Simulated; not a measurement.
## Single-point calculation of NbFeO4 (part 1 of 2)

The run: single-point calculation of NbFeO4 (P2/c, 12 atoms in the cell). Method and program: DFT PBE+U, scalar-relativistic, plane waves, PAW, Ueff = 4 eV on Fe d, spin-polarised.

The structure derives from an entry of the Crystallography Open Database. Figures and captions count atoms from 1; the log counts them from 0 in places.

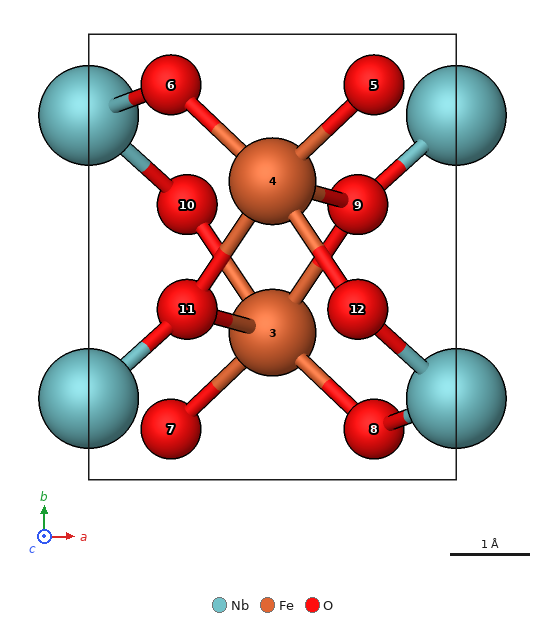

*The structure (ball-and-stick view of the cell of the calculation, along the c axis; atoms are numbered from 1 in the order of the input).*

### Input file
```yaml
crystal:
  lattice:
    - [4.7038819909, 0.0, -0.0129135815]
    - [0.0, 5.698330799, 0.0]
    - [-0.0192379311, 0.0, 5.0386006791]
  atoms:
    - { symbol: Nb, position: [0.0, 0.8178195457, 0.25] }
    - { symbol: Nb, position: [0.0, 0.1821804543, 0.75] }
    - { symbol: Fe, position: [0.5, 0.3300468154, 0.25], spin: 5.0 }
    - { symbol: Fe, position: [0.5, 0.6699531846, 0.75], spin: -5.0 }
    - { symbol: O, position: [0.7761439506, 0.8864461178, 0.9243324922] }
    - { symbol: O, position: [0.2238560494, 0.8864461178, 0.5756675078] }
    - { symbol: O, position: [0.2238560494, 0.1135538822, 0.0756675078] }
    - { symbol: O, position: [0.7761439506, 0.1135538822, 0.4243324922] }
    - { symbol: O, position: [0.7319985935, 0.617566322, 0.4151031499] }
    - { symbol: O, position: [0.2680014065, 0.617566322, 0.0848968501] }
    - { symbol: O, position: [0.2680014065, 0.382433678, 0.5848968501] }
    - { symbol: O, position: [0.7319985935, 0.382433678, 0.9151031499] }
basis:
  ecutwfc: 420
  ecutrho_ratio: 4
kpoints:
  mp_grid: { grid: [3, 3, 3] }
hamiltonian:
  xc: pbe
  hubbard: { sites: [{ species: Fe, l: d, u_eff: 4.0 }] }
scf:
  occupations: { method: gaussian, width: 0.05 }
output:
  forces: true
  stress: true
  eigenvalues: true
  populations: true
  hubbard: { sites: [{ species: Fe, l: d }] }
magnetization:
  spin_polarized: true
```

Command:
```bash
dft run input.yaml --threads 8 --pin off --max-ram 22528MiB --backend cpu --events-out ev --progress --plain --runs-dir out
```

### Log
```
Warning: where an SCF of this run starts from atoms to list the orders of its open shells, Fe (site 2, from 0) starts with 4.00 μB on its 3d shell, in the place of the 5.00 μB that the deck gives it: its open shells can hold no more by Hund's first rule. To start from spheres of the given moment, type scf.initial_density.shell_occupations: []
Warning: where an SCF of this run starts from atoms to list the orders of its open shells, Fe (site 3, from 0) starts with -4.00 μB on its 3d shell, in the place of the -5.00 μB that the deck gives it: its open shells can hold no more by Hund's first rule. To start from spheres of the given moment, type scf.initial_density.shell_occupations: []
Nb: projections on atomic orbitals take those of the free atom [Ar 3d10] 4s2 4p6 4d4 5s1, of charge +0.00 (hamiltonian.pseudopotentials.projection_atoms); the dataset's partial waves leave at most 4.9e-6 of an orbital's norm unspanned inside its sphere
Fe: projections on atomic orbitals take those of the free atom [Ne] 3s2 3p6 3d6 4s2, of charge +0.00 (hamiltonian.pseudopotentials.projection_atoms); the dataset's partial waves leave at most 1.1e-6 of an orbital's norm unspanned inside its sphere
O: projections on atomic orbitals take those of the free atom [He] 2s2 2p4, of charge +0.00 (hamiltonian.pseudopotentials.projection_atoms); the dataset's partial waves leave at most 1.9e-8 of an orbital's norm unspanned inside its sphere
Engine: dft, x86_64-unknown-linux-gnu
Pseudopotentials: kind: paw
Pseudopotential: Nb, paw, valence charge 13, recommended cutoff 420 eV (normal), Nb.paw
Pseudopotential: Fe, paw, valence charge 16, recommended cutoff 420 eV (normal), Fe.paw
Pseudopotential: O, paw, valence charge 6, recommended cutoff 420 eV (normal), O.paw
Functional definition: PBE
  parameter kappa = 0.804
  parameter beta = 0.06672455060314922
  exchange = pbe_x(kappa = kappa, mu = beta*pi^2/3)
  correlation = pbe_c(beta = beta)
Crystal: 12 atoms, lattice volume = 135.055 Å³
Basis set: ecut = 420 eV, 2649 PW (Γ), exchange–correlation on 64×80×72 points (8 copies of the dense FFT grid, shifted against one another)
Bands: 70, of which v1, the nominal top of the filled ones, is band 53 counted from 1 (52 counted from 0)
Symmetry: 2 space group operations
Space group: P2 (ITA 3), of the structure as read, at distance tolerance 5.1e-5 Å
Magnetic group: BNS 13.68 (UNI 75), of the structure as read, at distance tolerance 5.1e-5 Å
k-points: 10 of 27 (time reversal used)
Non-local potential: Nb, projectors of the file, l = 0: 3, l = 1: 2, l = 2: 2, l = 3: 1
Non-local potential: Fe, projectors of the file, l = 0: 3, l = 1: 2, l = 2: 3, l = 3: 1
Non-local potential: O, projectors of the file, l = 0: 2, l = 1: 2, l = 2: 1
PAW form: soft (Blöchl's): semilocal exchange-correlation on the pseudo side does not see the compensation charge
PAW one-centre angular grid: Nb, 590 points (default); XC on 64 Gauss nodes
PAW one-centre angular grid: Fe, 590 points (default); XC on 64 Gauss nodes
PAW one-centre angular grid: O, 110 points (default); XC on 64 Gauss nodes
Initial density: superposition of atomic densities (chi_scale 0.1, normalization cell, long waves kept (reshape's long-wave potential 0.01 eV rms))
Starting moments: Σ|m| = 10 μB on 2 of 12 sites
Starting magnetic order: antiferromagnet; an inversion exchanges its spin sublattices: spin-degenerate at every k-point
Initial wavefunctions: pseudopotential atomic-orbital guess
Functional: x = pbe(κ = 0.804, μ = 0.2195149727645171), c = pbe(β = 0.06672455060314922)
SCF iter   1: F=—  HF=-22607.469398 eV  |F-HF|=—  |Δ(HF+E_count)|=         —  Δρ=4.75e-2 (↑4.75e-2 ↓4.75e-2)  dr2=1.11e1  dr2_m=3.90e-1  M=0.000 μB ∫|m|=9.181 μB  β_m=0.30  ethr=3.10e-3  ⟨swp⟩=6.0  Hψ=4584  notcnv=0  defer=70
preconditioner: auto → Resta (q_TF=auto, 2.620 Å⁻¹)  ε∞=4.9  [insulator: Δε(μ)=1.596 eV  Ē_g=14.964 eV  σ=0.050 eV  W_gap=1.00  n_scr=38 (ndim 8)  ℏωp=29.6 eV  f_vac=0.000  D(μ)=0.00/eV (n_scr^D=0)  ε∞_Penn≈4.9]
spin=Collinear: Resta preconditioning applied to the charge; magnetization (m = ρ↑ − ρ↓) channel mixes plain (no charge-response kernel on spin).
SCF iter   2: F=—  HF=-22606.201293 eV  |F-HF|=—  |Δ(HF+E_count)|=    1.27e0  Δρ=2.60e-2 (↑2.60e-2 ↓2.60e-2)  dr2=2.21e0  dr2_m=1.51e-1  M=0.000 μB ∫|m|=9.243 μB  β_m=0.30  ethr=3.10e-3  ⟨swp⟩=2.0  Hψ=2300  notcnv=0  defer=240
SCF iter   3: F=—  HF=-22606.379517 eV  |F-HF|=—  |Δ(HF+E_count)|=   1.78e-1  Δρ=1.65e-2 (↑1.65e-2 ↓1.65e-2)  dr2=4.85e-1  dr2_m=8.22e-2  M=0.000 μB ∫|m|=9.260 μB  β_m=0.30  ethr=2.09e-3  ⟨swp⟩=3.0  Hψ=2400  notcnv=0  defer=242
SCF iter   4: F=—  HF=-22606.638190 eV  |F-HF|=—  |Δ(HF+E_count)|=   2.59e-1  Δρ=6.92e-3 (↑6.92e-3 ↓6.92e-3)  dr2=9.32e-2  dr2_m=4.14e-2  M=0.000 μB ∫|m|=9.281 μB  β_m=0.30  ethr=4.57e-4  ⟨swp⟩=2.1  Hψ=2022  notcnv=0  defer=242
SCF iter   5: F=—  HF=-22606.698188 eV  |F-HF|=—  |Δ(HF+E_count)|=   6.00e-2  Δρ=5.00e-3 (↑5.00e-3 ↓5.00e-3)  dr2=1.01e-2  dr2_m=2.74e-2  M=0.000 μB ∫|m|=9.276 μB  β_m=0.30  ethr=8.80e-5  ⟨swp⟩=2.0  Hψ=1736  notcnv=0  defer=242
SCF iter   6: F=—  HF=-22606.736673 eV  |F-HF|=—  |Δ(HF+E_count)|=   3.85e-2  Δρ=3.94e-3 (↑3.94e-3 ↓3.94e-3)  dr2=3.15e-3  dr2_m=1.80e-2  M=0.000 μB ∫|m|=9.276 μB  β_m=0.30  ethr=9.53e-6  ⟨swp⟩=2.0  Hψ=2316  notcnv=0  defer=242
SCF iter   7: F=—  HF=-22606.759464 eV  |F-HF|=—  |Δ(HF+E_count)|=   2.28e-2  Δρ=3.03e-3 (↑3.03e-3 ↓3.03e-3)  dr2=6.10e-4  dr2_m=1.12e-2  M=0.000 μB ∫|m|=9.278 μB  β_m=0.30  ethr=2.97e-6  ⟨swp⟩=2.0  Hψ=2296  notcnv=0  defer=242
SCF iter   8: F=—  HF=-22606.770221 eV  |F-HF|=—  |Δ(HF+E_count)|=   1.08e-2  Δρ=2.40e-3 (↑2.40e-3 ↓2.40e-3)  dr2=8.57e-4  dr2_m=6.96e-3  M=0.000 μB ∫|m|=9.279 μB  β_m=0.30  ethr=5.75e-7  ⟨swp⟩=2.0  Hψ=2218  notcnv=0  defer=242
Mixer restart at iter 8: flushing history
spin-set hold released at iteration 8 (site moments contracting): the magnetisation degrees of freedom join the quasi-Newton model from the next iteration; the mixer history was flushed
SCF iter   9: F=—  HF=-22606.776052 eV  |F-HF|=—  |Δ(HF+E_count)|=   5.83e-3  Δρ=1.85e-3 (↑1.85e-3 ↓1.85e-3)  dr2=5.89e-4  dr2_m=4.14e-3  M=0.000 μB ∫|m|=9.282 μB  β_m=0.65  ethr=5.75e-7  ⟨swp⟩=2.0  Hψ=2214  notcnv=0  defer=242
SCF iter  10: F=—  HF=-22606.783327 eV  |F-HF|=—  |Δ(HF+E_count)|=   7.27e-3  Δρ=2.24e-4 (↑2.24e-4 ↓2.24e-4)  dr2=1.05e-4  dr2_m=2.70e-5  M=0.000 μB ∫|m|=9.292 μB  β_m=0.75  ethr=5.55e-7  ⟨swp⟩=3.0  Hψ=2324  notcnv=0  defer=242
SCF iter  11: F=—  HF=-22606.783378 eV  |F-HF|=—  |Δ(HF+E_count)|=   5.14e-5  Δρ=1.26e-4 (↑1.26e-4 ↓1.26e-4)  dr2=6.01e-5  dr2_m=3.90e-6  M=0.000 μB ∫|m|=9.293 μB  β_m=0.76  ethr=9.87e-8  ⟨swp⟩=2.0  Hψ=1976  notcnv=0  defer=242
SCF iter  12: F=—  HF=-22606.783380 eV  |F-HF|=—  |Δ(HF+E_count)|=   1.54e-6  Δρ=3.64e-5 (↑3.64e-5 ↓3.64e-5)  dr2=4.12e-6  dr2_m=4.73e-7  M=0.000 μB ∫|m|=9.293 μB  β_m=0.78  ethr=5.67e-8  ⟨swp⟩=2.0  Hψ=1980  notcnv=0  defer=242
SCF iter  13: F=—  HF=-22606.783382 eV  |F-HF|=—  |Δ(HF+E_count)|=   2.01e-6  Δρ=3.69e-5 (↑3.67e-5 ↓3.69e-5)  dr2=5.10e-6  dr2_m=3.11e-7  M=0.000 μB ∫|m|=9.294 μB  β_m=0.78  ethr=3.89e-9  ⟨swp⟩=2.0  Hψ=2218  notcnv=0  defer=242
SCF iter  14: F=—  HF=-22606.783381 eV  |F-HF|=—  |Δ(HF+E_count)|=   7.69e-7  Δρ=5.32e-6 (↑5.31e-6 ↓5.32e-6)  dr2=1.18e-7  dr2_m=8.50e-9  M=0.000 μB ∫|m|=9.293 μB  β_m=0.89  ethr=3.89e-9  ⟨swp⟩=2.0  Hψ=2174  notcnv=0  defer=242
SCF iter  15: F=-22606.783381 eV  HF=-22606.783381 eV  |F-HF|=1.18e-9  |Δ(HF+E_count)|=   1.12e-7  Δρ=2.21e-6 (↑2.21e-6 ↓2.21e-6)  dr2=2.32e-8  dr2_m=6.52e-10  M=0.000 μB ∫|m|=9.293 μB  ethr=9.43e-11  ⟨swp⟩=10.6  Hψ=5822  notcnv=0
SCF 1 converged in 15 iterations: F = -22606.783381 eV  dr2 = 2.32e-8
  greatest PAW one-centre occupation: 1.002 electrons in one spin orbital (limit 2), on the Fe atom at site 3 (counted from 0), in its partial waves of l = 1
```

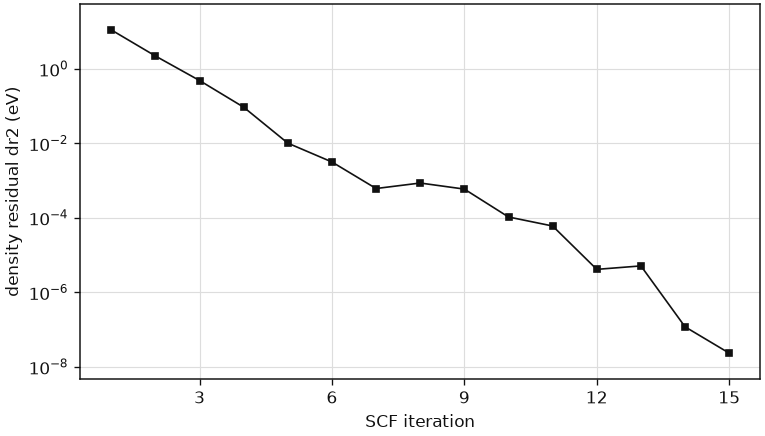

*Convergence of the self-consistent field: density residual dr2 against the SCF iteration.*

The residual falls almost steadily, with no more than small rises.

```
SCF converged after 15 iterations
Magnetization: 0.0000 μB (53.0000 up, 53.0000 down)
Absolute magnetization: 9.3051 μB (∫|ρ↑−ρ↓|, with the PAW one-centre terms)
Spin contamination: 4.9616 ħ² per cell (⟨S²⟩ above its minimum at these occupations)
Per-site moments (μB) at R_I (Å): [(-0.01125345256947571, 0.7823580193235729), (0.011253463499170266, 0.7823580193235727), (3.9160623171320847, 0.8214628840452485), (-3.9160624729606592, 0.8214628840452486), (-0.08838762035160945, 0.8179226591954553), (-0.08838762035160956, 0.8179226591954553), (0.08838766693596804, 0.8179226591954554), (0.08838766693596756, 0.8179226591954554), (-0.019584111816212373, 0.782358019323573), (-0.01958411181621235, 0.7823580193235729), (0.019584130561746745, 0.7823580193235727), (0.019584130561747046, 0.7823580193235729)]
Free energy (F): -22606.783381 eV
Harris-Foulkes:  -22606.783381 eV  (|F-HF|=1.18e-9)
Internal energy: -22606.783381 eV  (E = F + TS)
E sigma→0 (E₀):  -22606.783381 eV
Fermi energy:    10.233431 eV
--- Per-component energies (eV) ---
  E_band       = -1068.709739
  E_kinetic    = 2849.921169
  E_local      = -9973.936221  (includes V_loc(G=0)·N_el)
  E_nonlocal   = 1062.138611
  E_hartree    = 3784.305727
  E_xc         = -1168.282636
  E_vxc        = -1470.480596  (∫ρ·V_xc dr)
  E_hubbard    = 2.678060  (on-site DFT+U / exact-exchange correction)
  E_vhub       = -17.706567  (the Hubbard potential's part of the band-sum identity)
  E_paw        = -10138.911320  (= ΣΔE_a)
  E_vpaw       = -1087.266623  (= ΣTr[D̂ρ^β])
  E_aug_tail   = 0.021122  (compensation charges beyond the density's cutoff)
  E_ewald      = -9024.717892
  E_smearing   = -0.000000  (= −TS)
  E_closure    = -0.000000  (closes the sum)
  Σ components = -22606.783381   (vs F -22606.783381, Δ=0.00e0)
```

Cost: the PBE+U single point behind this (12 atoms in its input) needed 11 s (wall time) on 8 threads of Intel Xeon at 2.5 GHz (Skylake/Cascade Lake), with a peak memory of 0.81 GiB. The host was shared with other jobs. The program was a development build.
